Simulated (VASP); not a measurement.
## Cu (Copper): pressure against volume scale, fitted and tested on a withheld row

System: Cu (Copper), 1 Cu in the cell, space group Fm-3m. From the study “Quasi-harmonic expansion of Cu (Copper)”.

Method: PBEsol; plane waves and PAW (Cu) (VASP 6.6.1). Settings shared by all rows: PAW datasets (Cu), PAW release PBE 64, 16×16×16 k-mesh, ENCUT 400 eV, ISMEAR 1, SIGMA 0.15 eV. Phonon-phonon terms beyond the change with volume and the electrons' free energy are left out, and the supercell is small, so the curves are least sure at high temperature.

Results; the value marked ? is withheld:

```
volume scale  pressure (GPa)
        0.98            3.52
           1           -0.05
        1.02           -3.22
        1.04           -6.03
        1.06               ?
        1.08          -10.74
```

Choose a law, fit it, and give the withheld pressure (volume scale = 1.06).

**Law.** The bulk modulus is B = −dP/d ln V, and it changes with volume, so the pressure is fitted as a parabola in u = ln(V/1.04). In symbols, P = c0 + c1 u + c2 u², with pressure in GPa.

**Fit.** Least squares on 5 rows gives c0 = -6.0454, c1 = -138.476 and c2 = 376.134.

```
volume scale          u  computed      fit  computed − fit
        0.98  -0.059423      3.52    3.512           0.008
           1  -0.039221     -0.05   -0.036          -0.014
        1.02  -0.019418     -3.22   -3.215          -0.005
        1.04          0     -6.03   -6.045           0.015
        1.08    0.03774    -10.74  -10.736          -0.004
```

At V = 1.04, where u = 0, the slope gives B = −dP/d ln V = 138 GPa. The fit crosses zero pressure at u = -0.0394, V = 0.9998.

**Prediction.** At volume scale = 1.06, u = 0.019048, so the law predicts -8.547 GPa. The computed value is -8.53 GPa, 0.017 above the prediction (0.2 % of it). The row lies between fitted rows, so this is an interpolation. The miss is 1.6 times the rms residual of the fit, 0.011.

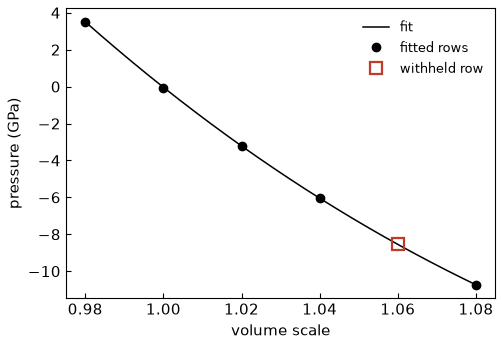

The rows, the fitted law and the withheld row.

Measured cost of this study's runs, whether or not they are used above (VASP, cell relaxation, PBEsol, Cu, 1 atom, k-mesh 16×16×16, cutoff 400 eV): 6 runs, 1.4 to 2 s each, on 16 MPI ranks of AMD EPYC 9R45 (Zen 5), shared host.

[Lines on the potential files, build, host, timing and source positions are cut from VASP's logs without a mark.]

[Logs are printed without paths, hosts, clocks, repeated set-up lines and the standing remarks that a program may print on its own settings, such as how far it seeks lower states.]

[Hosts, paths, dates, database ids (printed as entryN), source tags and the programs' standing remarks are cut or masked in the printed files.]

[In band tables of VASP the shares of atoms and orbitals are scaled to a sum of 1 inside the atoms' spheres.]
